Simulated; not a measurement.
# CH4BFO2: one molecule under many settings, part 2 of 2

Gaussian basis; the settings change from run to run.

**7. LC-wPBE/6-31G**

Set apart from the defaults: charge -1, multiplicity 2, atoms shaken by 0.15 Å, a grid of angular degree 47, a point charge of 1.00 e beside it, high accuracy.

in.yaml

```yaml
crystal:
  periodic: [false, false, false]
  atoms:
    - {symbol: O, position_ang: [0.574779, 1.866843, 1.485841]}
    - {symbol: B, position_ang: [0.367976, 0.225793, 0.972064]}
    - {symbol: O, position_ang: [-0.108530, 0.203128, -0.100284]}
    - {symbol: C, position_ang: [-0.302725, -0.621415, -1.052275]}
    - {symbol: F, position_ang: [0.743152, -1.050105, -1.963994]}
    - {symbol: H, position_ang: [-0.136399, 2.421304, 1.203709]}
    - {symbol: H, position_ang: [0.499053, -0.479315, 1.376495]}
    - {symbol: H, position_ang: [-0.985760, -0.873486, -1.761293]}
    - {symbol: H, position_ang: [-0.390459, -1.925582, -0.483270]}
basis:
  gaussian: {orbitals: 6-31G, final_grid: {core_spheres: 20, valence_spheres: 16, degree: 47}, point_charges: [{charge: 1.00, position_ang: [3.575, 0.264, 0.551]}]}
total_charge: -1
magnetization: {spin_polarized: true, initial_magnetization: 1}
hamiltonian: {xc: {name: LC-wPBE}}
accuracy: high
output: {forces: true}
```

Command:

```console
$ dft run in.yaml --threads 2 --pin off --events-out ev --progress --plain --max-ram 4352MiB
```

The program printed (excerpt; [...] marks lines left out):

```text
Functional definition: LC-wPBE
  name "LC-wPBE"
  cite "Vydrov & Scuseria, J. Chem. Phys. 125, 234109 (2006) doi:10.1063/1.2409292"
  cite "Heyd & Scuseria, J. Chem. Phys. 120, 7274 (2004) doi:10.1063/1.1668634"
  cite "Ernzerhof & Perdew, J. Chem. Phys. 109, 3313 (1998) doi:10.1063/1.476928"
  cite "Perdew, Burke & Ernzerhof, Phys. Rev. Lett. 77, 3865 (1996) doi:10.1103/PhysRevLett.77.3865"
  parent pbe
[...]
1276 factors; integrals over basis functions are off by at most 4.2e-9 eV
429 factors; integrals over basis functions are off by at most 2.2e-9 eV
[...]
mean field -8577.49516489 eV, -315.2171332745 hartree, gradient 9.2e-8 eV, S^2 0.754457; 0 other end points of the search recorded, 0 dependent functions left out
[...]
reference -8577.49516489 eV, -315.2171332745 hartree; 21, 20 occupied and 32, 33 virtual orbitals, 1276 factors
Total energy: -8577.49516489 eV, -315.2171332745 hartree
Atom 0 at     0.574779     1.866843     1.485841 Å, force     1.411581    -3.880312     0.284369 eV/Å
Atom 1 at     0.367976     0.225793     0.972064 Å, force     5.487086    24.485110     2.153957 eV/Å
Atom 2 at    -0.108530     0.203128    -0.100284 Å, force    -7.918106     2.139216   -16.505889 eV/Å
Atom 3 at    -0.302725    -0.621415    -1.052275 Å, force     1.125289    -8.325696     2.716842 eV/Å
Atom 4 at     0.743152    -1.050105    -1.963994 Å, force     2.985480     0.867557    -0.620910 eV/Å
Atom 5 at    -0.136399     2.421304     1.203709 Å, force    -1.407385     0.575930    -0.504894 eV/Å
Atom 6 at     0.499053    -0.479315     1.376495 Å, force     3.893408   -21.298597    14.356776 eV/Å
Atom 7 at    -0.985760    -0.873486    -1.761293 Å, force    -4.015035     2.156770    -1.448360 eV/Å
Atom 8 at    -0.390459    -1.925582    -0.483270 Å, force    -0.000839     3.114621    -0.623782 eV/Å
Dipole moment:    -1.062002    -0.286549    -0.949242 e Å
```

Wall time 4.2 s (2 threads of Arm Neoverse V2, shared host); peak memory 0.39 GiB.

Largest force 25.979 eV/Å, ⟨S²⟩ 0.754.

**8. wB97X/aug-pcseg-2**

This run has unrestricted orbitals, a grid of angular degree 47.

in.yaml

```yaml
crystal:
  periodic: [false, false, false]
  atoms:
    - {symbol: O, position_ang: [0.327236, 1.612800, 1.586982]}
    - {symbol: B, position_ang: [0.266610, 0.424639, 0.952892]}
    - {symbol: O, position_ang: [-0.295333, 0.359150, -0.295377]}
    - {symbol: C, position_ang: [-0.285366, -0.822466, -1.008114]}
    - {symbol: F, position_ang: [0.827894, -0.866052, -1.804111]}
    - {symbol: H, position_ang: [-0.024491, 2.335966, 1.057769]}
    - {symbol: H, position_ang: [0.685173, -0.554518, 1.497023]}
    - {symbol: H, position_ang: [-1.161639, -0.842627, -1.659076]}
    - {symbol: H, position_ang: [-0.251586, -1.693092, -0.345087]}
basis:
  gaussian: {orbitals: aug-pcseg-2, final_grid: {core_spheres: 20, valence_spheres: 16, degree: 47}}
magnetization: {spin_polarized: true, initial_magnetization: 0}
hamiltonian: {xc: {name: wB97X}}
output: {forces: true}
```

The command is unchanged.

The program printed (excerpt; [...] marks lines left out):

```text
Functional definition: wB97X
  name "wB97X"
  cite "Chai & Head-Gordon, J. Chem. Phys. 128, 084106 (2008) doi:10.1063/1.2834918"
  cite "Becke, J. Chem. Phys. 107, 8554 (1997) doi:10.1063/1.475007"
[...]
  # The coefficients of nought are those of the uniform gas.
[...]
      + exact_x_lr(omega)
[...]
      + integral(e_c_pw_opposite_spin*poly(b97_u_opposite, 1, cos1, cos2, cos3, cos4))
1233 factors; their error is unknown
575 factors; integrals over basis functions are off by at most 2.8e-5 eV
[...]
mean field -8593.48237411 eV, -315.8046523769 hartree, gradient 4.2e-5 eV, S^2 0.000000; 0 other end points of the search recorded, 0 dependent functions left out
[...]
reference -8593.48231966 eV, -315.8046503759 hartree; 20, 20 occupied and 302, 302 virtual orbitals, 1233 factors
Total energy: -8593.48231966 eV, -315.8046503759 hartree
Atom 0 at     0.327236     1.612800     1.586982 Å, force    -0.080169     0.246702    -0.082786 eV/Å
Atom 1 at     0.266610     0.424639     0.952892 Å, force     0.060535    -0.088161     0.084587 eV/Å
Atom 2 at    -0.295333     0.359150    -0.295377 Å, force    -0.014673     0.034464    -0.012628 eV/Å
Atom 3 at    -0.285366    -0.822466    -1.008114 Å, force    -0.273609    -0.116566     0.029772 eV/Å
Atom 4 at     0.827894    -0.866052    -1.804111 Å, force     0.166060    -0.010032    -0.104389 eV/Å
Atom 5 at    -0.024491     2.335966     1.057769 Å, force     0.074173    -0.130871     0.120954 eV/Å
Atom 6 at     0.685173    -0.554518     1.497023 Å, force    -0.012139     0.015319    -0.027657 eV/Å
Atom 7 at    -1.161639    -0.842627    -1.659076 Å, force     0.076545    -0.009846     0.045211 eV/Å
Atom 8 at    -0.251586    -1.693092    -0.345087 Å, force     0.003278     0.058991    -0.053064 eV/Å
Dipole moment:    -0.359462    -0.036646    -0.033079 e Å
```

It took 26 s on 2 threads of Arm Neoverse V2, shared host; peak memory 1.1 GiB.

Largest force 0.299 eV/Å, dipole 1.74 D, ⟨S²⟩ 0.000.

**9. wB97X/def2-TZVPP**

Set apart from the defaults: charge -1, multiplicity 2, density fitting with cc-pVTZ-jkfit, high accuracy.

Edit in.yaml of step 8 so:

```diff
@@ -13,5 +13,6 @@
 basis:
-  gaussian: {orbitals: aug-pcseg-2, final_grid: {core_spheres: 20, valence_spheres: 16, degree: 47}}
-magnetization: {spin_polarized: true, initial_magnetization: 0}
+  gaussian: {orbitals: def2-TZVPP, fitting: {mean_field: cc-pVTZ-jkfit}}
+total_charge: -1
+magnetization: {spin_polarized: true, initial_magnetization: 1}
 hamiltonian: {xc: {name: wB97X}}
-output: {forces: true}
+accuracy: high
```

The command is unchanged.

The program printed (excerpt; [...] marks lines left out):

```text
Functional definition: wB97X
  name "wB97X"
  cite "Chai & Head-Gordon, J. Chem. Phys. 128, 084106 (2008) doi:10.1063/1.2834918"
  cite "Becke, J. Chem. Phys. 107, 8554 (1997) doi:10.1063/1.475007"
[...]
  # The coefficients of nought are those of the uniform gas.
[...]
      + exact_x_lr(omega)
[...]
      + integral(e_c_pw_opposite_spin*poly(b97_u_opposite, 1, cos1, cos2, cos3, cos4))
515 factors; integrals over basis functions are off by at most 8.3e-1 eV
515 factors; integrals over basis functions are off by at most 6.1e-7 eV
[...]
mean field -8590.97033834 eV, -315.7123367651 hartree, gradient 2.2e-8 eV, S^2 0.753165; 4 other end points of the search recorded, 0 dependent functions left out
reference -8590.97033678 eV, -315.7123367077 hartree; 21, 20 occupied and 190, 191 virtual orbitals, 515 factors
Total energy: -8590.97033678 eV, -315.7123367077 hartree
```

It took 58 s on 2 threads of Arm Neoverse V2, shared host; peak memory 1 GiB.

⟨S²⟩ 0.753.

**10. wB97/aug-cc-pVDZ**

This run has a point charge of -1.00 e beside it.

Edit in.yaml of step 9 so:

```diff
@@ -13,6 +13,4 @@
 basis:
-  gaussian: {orbitals: def2-TZVPP, fitting: {mean_field: cc-pVTZ-jkfit}}
-total_charge: -1
-magnetization: {spin_polarized: true, initial_magnetization: 1}
-hamiltonian: {xc: {name: wB97X}}
-accuracy: high
+  gaussian: {orbitals: aug-cc-pVDZ, point_charges: [{charge: -1.00, position_ang: [4.982, 0.165, 0.493]}]}
+hamiltonian: {xc: {name: wB97}}
+output: {forces: true}
```

Launched as before.

The program printed (excerpt; [...] marks lines left out):

```text
Functional definition: wB97
  name "wB97"
  cite "Chai & Head-Gordon, J. Chem. Phys. 128, 084106 (2008) doi:10.1063/1.2834918"
  cite "Becke, J. Chem. Phys. 107, 8554 (1997) doi:10.1063/1.475007"
[...]
  # The coefficients of nought are those of the uniform gas.
[...]
      + integral(e_c_pw_opposite_spin*poly(b97_u_opposite, 1, cos1, cos2, cos3, cos4))
1211 factors; their error is unknown
654 factors; integrals over basis functions are off by at most 1.2e-5 eV
[...]
mean field -8591.47019178 eV, -315.7307060401 hartree, gradient 4.4e-5 eV, S^2 0.000000; 0 other end points of the search recorded, 0 dependent functions left out
[...]
reference -8591.47017604 eV, -315.7307054618 hartree; 20, 20 occupied and 131, 131 virtual orbitals, 1211 factors
Total energy: -8591.47017604 eV, -315.7307054618 hartree
Atom 0 at     0.327236     1.612800     1.586982 Å, force    -0.202923     0.617064     0.421804 eV/Å
Atom 1 at     0.266610     0.424639     0.952892 Å, force     0.610094    -0.517882     0.291896 eV/Å
Atom 2 at    -0.295333     0.359150    -0.295377 Å, force    -0.485934     0.354776    -0.500602 eV/Å
Atom 3 at    -0.285366    -0.822466    -1.008114 Å, force    -0.180137    -0.030782     0.279311 eV/Å
Atom 4 at     0.827894    -0.866052    -1.804111 Å, force     0.426188    -0.072345    -0.448732 eV/Å
Atom 5 at    -0.024491     2.335966     1.057769 Å, force     0.077522     0.017575    -0.088647 eV/Å
Atom 6 at     0.685173    -0.554518     1.497023 Å, force    -0.031666    -0.141890     0.067590 eV/Å
Atom 7 at    -1.161639    -0.842627    -1.659076 Å, force    -0.246394     0.001203    -0.211543 eV/Å
Atom 8 at    -0.251586    -1.693092    -0.345087 Å, force     0.050475    -0.225440     0.174811 eV/Å
Dipole moment:    -0.196458    -0.042907    -0.009523 e Å
```

It took 6 s on 2 threads of Arm Neoverse V2, shared host; peak memory 0.39 GiB.

Largest force 0.852 eV/Å, dipole 0.97 D.

**11. The runs in one table**

```csv
level,charge,multiplicity,geometry,functions,energy (eV),time
SVWN5/def2-TZVP,0,1,shaken,179,-8527.900,1.3 s
B2GP-PLYP/6-31G,0,3,relaxed,53,-8567.694,7.5 s
LC-wPBE/def2-SVPD,0,1,relaxed,141,-8581.152,2.2 s
BHLYP/def2-SVP,0,1,relaxed,90,-8581.477,3.3 s
LC-wPBE/cc-pVDZ,0,3,relaxed,90,-8578.878,9.5 s
LC-wPBE/6-31G,-1,2,"shaken, point charge",53,-8577.495,4.2 s
wB97X/aug-pcseg-2,0,1,relaxed,322,-8593.482,26 s
wB97X/def2-TZVPP,-1,2,relaxed,211,-8590.970,58 s
wB97/aug-cc-pVDZ,0,1,"relaxed, point charge",151,-8591.470,6 s
```

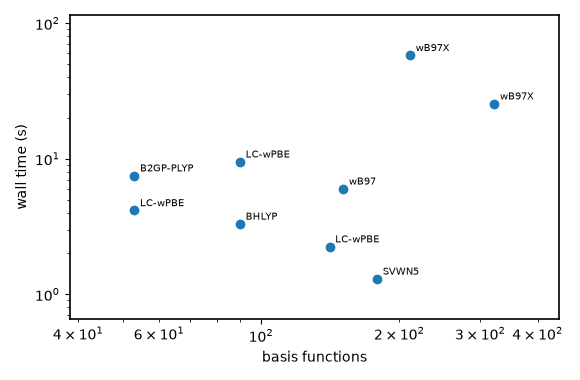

Wall time against the number of basis functions (shared host).

**12. Summary of results**

What follows sums up all 2 parts.

| quantity | value |
| --- | --- |
| runs | 9 |
| quickest | SVWN5/def2-TZVP, 1.3 s |
| slowest | wB97X/def2-TZVPP, 58 s |
| spread of total energies, same state and geometry | 12.3 eV |
| dipole, same state and geometry | 1.74 to 1.83 D |

wB97X/def2-TZVPP took 45 times as long as SVWN5/def2-TZVP. The jobs differ in tasks and options as well as level. The totals spread over 12 eV; they can't be compared across methods or bases. At the PBE0-D4/def2-TZVP geometry and in the same state, runs without warnings or point charges leave forces up to 0.70 eV/Å (BHLYP/def2-SVP), against 8.3 eV/Å where the atoms were moved. At that geometry and state the dipole changes by 5 % between the lowest and highest value.
